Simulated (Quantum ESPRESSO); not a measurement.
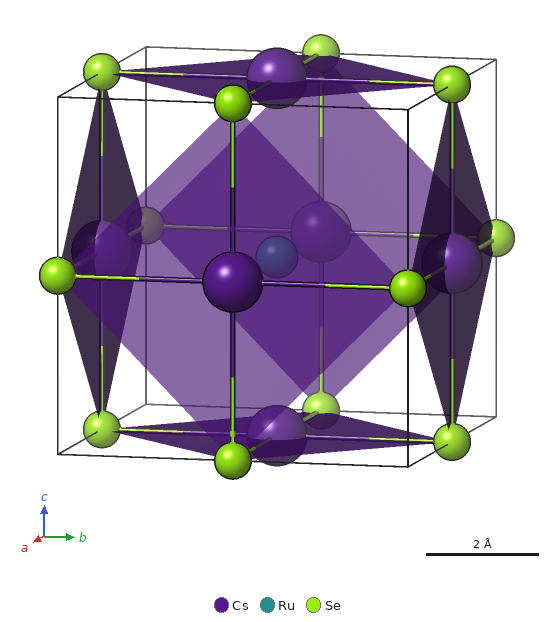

**Figure 1.** The structure (polyhedral view of the cell of the calculation, seen slightly off an axis; polyhedra are completed across the faces of the cell). An atom can appear more than once, as a periodic image.

Fields calculation, with input and output: Cs3RuSe3 (part 1 of 3)

System: Cs3RuSe3 (Pm-3m, 7 atoms in the cell).
Method: Kohn-Sham DFT of a periodic cell, vdW-DF, JTH 2.0 PBE, no spin polarisation (Quantum ESPRESSO 7.5).

The structure was made by swapping elements on the sites of another compound; it need not be a known phase.

**The input**
```
&CONTROL
  calculation = 'scf'
  prefix = 'pwscf'
  outdir = './tmp'
  pseudo_dir = './pseudo'
  tprnfor = .true.
  tstress = .true.
  disk_io = 'low'
/
&SYSTEM
  ibrav = 0
  nat = 7
  ntyp = 3
  ecutwfc = 41
  ecutrho = 248
  nbnd = 41
  input_dft = 'vdw-df'
  occupations = 'smearing'
  smearing = 'mv'
  degauss = 0.00367493
/
&ELECTRONS
  conv_thr = 1.4d-09
  electron_maxstep = 120
  mixing_beta = 0.9
/
ATOMIC_SPECIES
Cs   132.9055 Cs.GGA_PBE-JTH.UPF
Ru   101.0700 Ru.GGA_PBE-JTH.UPF
Se    78.9710 Se.GGA_PBE-JTH.UPF
CELL_PARAMETERS angstrom
   6.5012142100    0.0000000000    0.0000000000
   0.0000000000    6.5012142100    0.0000000000
   0.0000000000    0.0000000000    6.5012142100
ATOMIC_POSITIONS crystal
Cs     0.0000000000    0.5000000000    0.5000000000
Cs     0.5000000000    0.0000000000    0.5000000000
Cs     0.5000000000    0.5000000000    0.0000000000
Ru     0.5000000000    0.5000000000    0.5000000000
Se     0.0000000000    0.0000000000    0.5000000000
Se     0.5000000000    0.0000000000    0.0000000000
Se     0.0000000000    0.5000000000    0.0000000000
K_POINTS automatic
6 6 6 0 0 0
```

**File pp_density.in**
```
&INPUTPP
  prefix = 'pwscf'
  outdir = './tmp'
  filplot = 'density.dat'
  plot_num = 0
/
&PLOT
  nfile = 1
  filepp(1) = 'density.dat'
  iflag = 3
  output_format = 6
  fileout = 'density.cube'
/
```

**File pp_potential.in**
```
&INPUTPP
  prefix = 'pwscf'
  outdir = './tmp'
  filplot = 'potential.dat'
  plot_num = 11
/
&PLOT
  nfile = 1
  filepp(1) = 'potential.dat'
  iflag = 3
  output_format = 6
  fileout = 'potential.cube'
/
```

**File pp_potential_ks.in**
```
&INPUTPP
  prefix = 'pwscf'
  outdir = './tmp'
  filplot = 'potential_ks.dat'
  plot_num = 1
/
&PLOT
  nfile = 1
  filepp(1) = 'potential_ks.dat'
  iflag = 3
  output_format = 6
  fileout = 'potential_ks.cube'
/
```

Run as:
```bash
OMP_NUM_THREADS=1 pw.x -in pw.in > pw.out
OMP_NUM_THREADS=1 pp.x -in pp_density.in > pp_density.out
OMP_NUM_THREADS=1 pp.x -in pp_potential.in > pp_potential.out
OMP_NUM_THREADS=1 pp.x -in pp_potential_ks.in > pp_potential_ks.out
```

**Log**
```
This program is part of the open-source Quantum ESPRESSO suite
     for quantum simulation of materials; please cite
         "P. Giannozzi et al., J. Phys.:Condens. Matter 21 395502 (2009);
         "P. Giannozzi et al., J. Phys.:Condens. Matter 29 465901 (2017);
         "P. Giannozzi et al., J. Chem. Phys. 152 154105 (2020);
          URL
     in publications or presentations arising from this work. More details at

     file Cs.GGA_PBE-JTH.UPF: wavefunction(s)  6S 0P 5D 0D renormalized
     file Ru.GGA_PBE-JTH.UPF: wavefunction(s)  5S 4P 0P 4D 0D renormalized
     file Se.GGA_PBE-JTH.UPF: wavefunction(s)  0S 4P 0P renormalized

     IMPORTANT: XC functional enforced from input :
     Exchange-correlation= VDW-DF
                           (   1   4   4   0   1   0   0)
     Any further DFT definition will be discarded
     Please, verify this is what you really want

     Message from routine setup:
     using ibrav=0 with symmetry is DISCOURAGED, use correct ibrav instead

     G-vector sticks info
     --------------------
     sticks:   dense  smooth     PW     G-vecs:    dense   smooth      PW
     Sum        2965    1969    561               122321    65795   10059

     Using Slab Decomposition

     bravais-lattice index     =            0
     lattice parameter (alat)  =      12.2855  a.u.
     unit-cell volume          =    1854.3001 (a.u.)^3
     number of atoms/cell      =            7
     number of atomic types    =            3
     number of electrons       =        61.00
     number of Kohn-Sham states=           41
     kinetic-energy cutoff     =      41.0000  Ry
     charge density cutoff     =     248.0000  Ry
     scf convergence threshold =      1.4E-09
     mixing beta               =       0.9000
     number of iterations used =            8  plain     mixing
     Exchange-correlation= VDW-DF
                           (   1   4   4   0   1   0   0)

     celldm(1)=  12.285514  celldm(2)=   0.000000  celldm(3)=   0.000000
     celldm(4)=   0.000000  celldm(5)=   0.000000  celldm(6)=   0.000000

     crystal axes: (cart. coord. in units of alat)
               a(1) = (   1.000000   0.000000   0.000000 )
               a(2) = (   0.000000   1.000000   0.000000 )
               a(3) = (   0.000000   0.000000   1.000000 )

     reciprocal axes: (cart. coord. in units 2 pi/alat)
               b(1) = (  1.000000  0.000000  0.000000 )
               b(2) = (  0.000000  1.000000  0.000000 )
               b(3) = (  0.000000  0.000000  1.000000 )

     PseudoPot. # 1 for Cs read from file:
     Cs.GGA_PBE-JTH.UPF
     Pseudo is Projector augmented-wave + core cor, Zval =  9.0
     Generated using ATOMPAW code
     Shape of augmentation charge: SINC**2
     Using radial grid of 1098 points,  6 beta functions with:
                l(1) =   0
                l(2) =   0
                l(3) =   1
                l(4) =   1
                l(5) =   2
                l(6) =   2
     Q(r) pseudized with 0 coefficients

     PseudoPot. # 2 for Ru read from file:
     Ru.GGA_PBE-JTH.UPF
     Pseudo is Projector augmented-wave + core cor, Zval = 16.0
     Generated using ATOMPAW code
     Shape of augmentation charge: SINC**2
     Using radial grid of 1080 points,  6 beta functions with:
                l(1) =   0
                l(2) =   0
                l(3) =   1
                l(4) =   1
                l(5) =   2
                l(6) =   2
     Q(r) pseudized with 0 coefficients

     PseudoPot. # 3 for Se read from file:
     Se.GGA_PBE-JTH.UPF
     Pseudo is Projector augmented-wave + core cor, Zval =  6.0
     Generated using ATOMPAW code
     Shape of augmentation charge: BESSEL
     Using radial grid of 1059 points,  4 beta functions with:
                l(1) =   0
                l(2) =   0
                l(3) =   1
                l(4) =   1
     Q(r) pseudized with 0 coefficients

     atomic species   valence    mass     pseudopotential
     Cs                9.00   132.90550     Cs( 1.00)
     Ru               16.00   101.07000     Ru( 1.00)
     Se                6.00    78.97100     Se( 1.00)

     48 Sym. Ops., with inversion, found

   Cartesian axes

     site n.     atom                  positions (alat units)
         1        Cs     tau(   1) = (   0.0000000   0.5000000   0.5000000  )
         2        Cs     tau(   2) = (   0.5000000   0.0000000   0.5000000  )
         3        Cs     tau(   3) = (   0.5000000   0.5000000   0.0000000  )
         4        Ru     tau(   4) = (   0.5000000   0.5000000   0.5000000  )
         5        Se     tau(   5) = (   0.0000000   0.0000000   0.5000000  )
         6        Se     tau(   6) = (   0.5000000   0.0000000   0.0000000  )
         7        Se     tau(   7) = (   0.0000000   0.5000000   0.0000000  )

     number of k points=    20  Marzari-Vanderbilt smearing, width (Ry)=  0.0037
                       cart. coord. in units 2pi/alat
        k(    1) = (   0.0000000   0.0000000   0.0000000), wk =   0.0092593
        k(    2) = (   0.0000000   0.0000000   0.1666667), wk =   0.0555556
        k(    3) = (   0.0000000   0.0000000   0.3333333), wk =   0.0555556
        k(    4) = (   0.0000000   0.0000000  -0.5000000), wk =   0.0277778
        k(    5) = (   0.0000000   0.1666667   0.1666667), wk =   0.1111111
        k(    6) = (   0.0000000   0.1666667   0.3333333), wk =   0.2222222
        k(    7) = (   0.0000000   0.1666667  -0.5000000), wk =   0.1111111
        k(    8) = (   0.0000000   0.3333333   0.3333333), wk =   0.1111111
        k(    9) = (   0.0000000   0.3333333  -0.5000000), wk =   0.1111111
        k(   10) = (   0.0000000  -0.5000000  -0.5000000), wk =   0.0277778
        k(   11) = (   0.1666667   0.1666667   0.1666667), wk =   0.0740741
        k(   12) = (   0.1666667   0.1666667   0.3333333), wk =   0.2222222
        k(   13) = (   0.1666667   0.1666667  -0.5000000), wk =   0.1111111
        k(   14) = (   0.1666667   0.3333333   0.3333333), wk =   0.2222222
        k(   15) = (   0.1666667   0.3333333  -0.5000000), wk =   0.2222222
        k(   16) = (   0.1666667  -0.5000000  -0.5000000), wk =   0.0555556
        k(   17) = (   0.3333333   0.3333333   0.3333333), wk =   0.0740741
        k(   18) = (   0.3333333   0.3333333  -0.5000000), wk =   0.1111111
        k(   19) = (   0.3333333  -0.5000000  -0.5000000), wk =   0.0555556
        k(   20) = (  -0.5000000  -0.5000000  -0.5000000), wk =   0.0092593

     Dense  grid:   122321 G-vectors     FFT dimensions: (  64,  64,  64)

     Smooth grid:    65795 G-vectors     FFT dimensions: (  54,  54,  54)

     Check: negative core charge=   -0.000015

     Initial potential from superposition of free atoms

     starting charge      60.8768, renormalised to      61.0000

     negative rho (up, down):  7.083E-04 0.000E+00

     %%%%%%%%%%%%%%%%%%%%%%%%%%%%%%%%%%%%%%%%%%%%%%%%%%%%%%%%%%%%%%%%%%%%%%%%
     %                                                                      %
     % You are using vdW-DF, which was implemented by the Thonhauser group. %
     % Please cite the following two papers that made this development      %
     % possible and the two reviews that describe the various versions:     %
     %                                                                      %
     %   T. Thonhauser et al., PRL 115, 136402 (2015).                      %
     %   T. Thonhauser et al., PRB 76, 125112 (2007).                       %
     %   K. Berland et al., Rep. Prog. Phys. 78, 066501 (2015).             %
     %   D.C. Langreth et al., J. Phys.: Condens. Matter 21, 084203 (2009). %
     %                                                                      %
     % If you are calculating stress with vdW-DF, please also cite:         %
     %                                                                      %
     %   R. Sabatini et al., J. Phys.: Condens. Matter 24, 424209 (2012).   %
     %                                                                      %
     %%%%%%%%%%%%%%%%%%%%%%%%%%%%%%%%%%%%%%%%%%%%%%%%%%%%%%%%%%%%%%%%%%%%%%%%

     %%%%%%%%%%%%%%%%%%%%%%%%%%%%%%%%%%%%%%%%%%%%%%%%%%%%%%%%%%%%%%%%%%%%%%%%
     %                                                                      %
     %  vdW-DF NEWS:                                                        %
     %                                                                      %
     %  * vdW-DF3 is now available. DOI: 10.1021/acs.jctc.0c00471           %
     %    use with input_dft = 'vdW-DF3-opt1' or 'vdW-DF3-opt2'             %
     %                                                                      %
     %  * Unscreened and range-separated hybrid vdW-DF-cx functionals       %
     %    DOI: 10.1063/1.4986522 and 10.1088/1361-648X/ac2ad2               %
     %    use with input_dft = 'vdW-DF-cx0'    and 'vdW-DF-ahcx'            %
     %  * Unscreened and range-separated hybrid vdW-DF2-b86r functionals    %
     %    DOI: 10.1063/1.4986522 and DOI: 10.1103/PhysRevX.12.041003        %
     %    use with input_dft = 'vdW-DF2-br0' and 'vdW-DF2-ahbr'             %
     %                                                                      %
     %%%%%%%%%%%%%%%%%%%%%%%%%%%%%%%%%%%%%%%%%%%%%%%%%%%%%%%%%%%%%%%%%%%%%%%%

     Starting wfcs are   96 randomized atomic wfcs

     Self-consistent Calculation

     iteration #  1     ecut=    41.00 Ry     beta= 0.90
     Davidson diagonalization with overlap
     ethr =  1.00E-02,  avg # of iterations =  4.5

     negative rho (up, down):  4.725E-03 0.000E+00

     total energy              =   -2269.95449568 Ry
     estimated scf accuracy    <       4.45537719 Ry

     iteration #  2     ecut=    41.00 Ry     beta= 0.90
     Davidson diagonalization with overlap
     ethr =  7.30E-03,  avg # of iterations =  5.8

     negative rho (up, down):  2.471E-03 0.000E+00

     total energy              =   -2269.12975090 Ry
     estimated scf accuracy    <      77.89512534 Ry

     iteration #  3     ecut=    41.00 Ry     beta= 0.90
     Davidson diagonalization with overlap
     ethr =  7.30E-03,  avg # of iterations =  4.2

     negative rho (up, down):  2.417E-03 0.000E+00

     total energy              =   -2274.65537118 Ry
     estimated scf accuracy    <       7.64473123 Ry

     iteration #  4     ecut=    41.00 Ry     beta= 0.90
     Davidson diagonalization with overlap
     ethr =  7.30E-03,  avg # of iterations =  1.4

     negative rho (up, down):  1.436E-03 0.000E+00

     total energy              =   -2273.94714953 Ry
     estimated scf accuracy    <       6.26145324 Ry

     iteration #  5     ecut=    41.00 Ry     beta= 0.90
     Davidson diagonalization with overlap
     ethr =  7.30E-03,  avg # of iterations =  1.3

     negative rho (up, down):  7.418E-04 0.000E+00

     total energy              =   -2273.39286439 Ry
     estimated scf accuracy    <       1.94341354 Ry

     iteration #  6     ecut=    41.00 Ry     beta= 0.90
     Davidson diagonalization with overlap
     ethr =  3.19E-03,  avg # of iterations =  3.7

     negative rho (up, down):  8.919E-04 0.000E+00

     total energy              =   -2274.84685155 Ry
     estimated scf accuracy    <      11.62297664 Ry

     iteration #  7     ecut=    41.00 Ry     beta= 0.90
     Davidson diagonalization with overlap
     ethr =  3.19E-03,  avg # of iterations =  1.5

     negative rho (up, down):  9.518E-04 0.000E+00

     total energy              =   -2274.60452109 Ry
     estimated scf accuracy    <       9.57788078 Ry

     iteration #  8     ecut=    41.00 Ry     beta= 0.90
     Davidson diagonalization with overlap
     ethr =  3.19E-03,  avg # of iterations =  1.0

     negative rho (up, down):  6.758E-04 0.000E+00

     total energy              =   -2275.63152384 Ry
     estimated scf accuracy    <       8.15975376 Ry

     iteration #  9     ecut=    41.00 Ry     beta= 0.90
     Davidson diagonalization with overlap
     ethr =  3.19E-03,  avg # of iterations =  1.9

     negative rho (up, down):  8.379E-04 0.000E+00

     total energy              =   -2274.45705085 Ry
     estimated scf accuracy    <      14.84505678 Ry
```

Timing: the Quantum ESPRESSO run behind this (7 atoms in its input) took 10 min of wall time on one thread of AMD EPYC 9R45 (Zen 5). The host was shared, so the time is rough.
